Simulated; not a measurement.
# GeS₂: simulated valence spectra at two photon energies

GeS₂ (space group P4₂/nmc, No. 137), with a = 3.487 Å and c = 11.380 Å. Computed with r²SCAN (a plane-wave cutoff of 500 eV and 8 × 8 × 4 k-points); the density of states was taken on 12 × 12 × 4 k-points. Each shell's density of states is weighted with its atomic cross section and its angular factor (linearly polarised light, analyser at 0°) and broadened (Gaussian of 0.6 eV, Lorentzian of 0.05 eV growing by 0.03 eV per eV of depth).

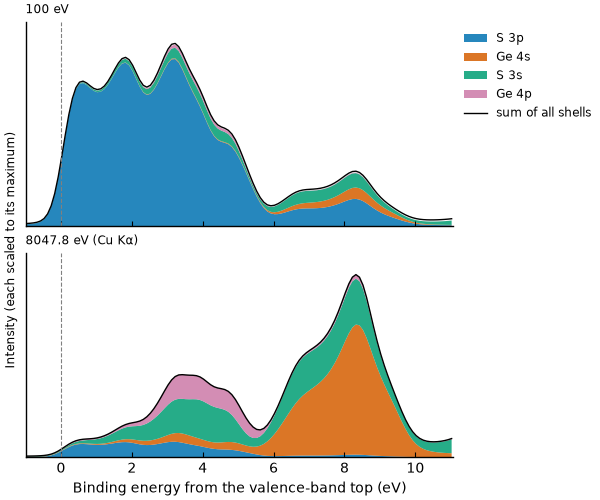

At 100 eV the plotted intensity is mainly S 3p (86 %). At 8047.8 eV the plotted intensity is a mix of Ge 4s (46 %), S 3s (34 %) and Ge 4p (10 %). The share of Ge 4s grows the most on going to the higher photon energy. Between 100 and 8047.8 eV the cross section per electron falls by a factor of 150000 for S 3p and of 2200 for Ge 4s. Other strong lines lie outside the plot: S 3s at 12.9 eV and Ge 3d at 25.7 eV. Measured levels of such inner shells lie deeper.

Measured spectra hold satellites and a background too, and their peaks are shifted by self-energy effects. The structure is taken as given: this run doesn't tell whether it is the form that the compound takes at room conditions.

The run (SCF, fields at the nuclei and DOS, r2SCAN, GeS2, 6 atoms, k-mesh 8×8×4, cutoff 500 eV, dense mesh 12×12×4) took 15 s on 4 threads of Arm Neoverse V2, shared host.
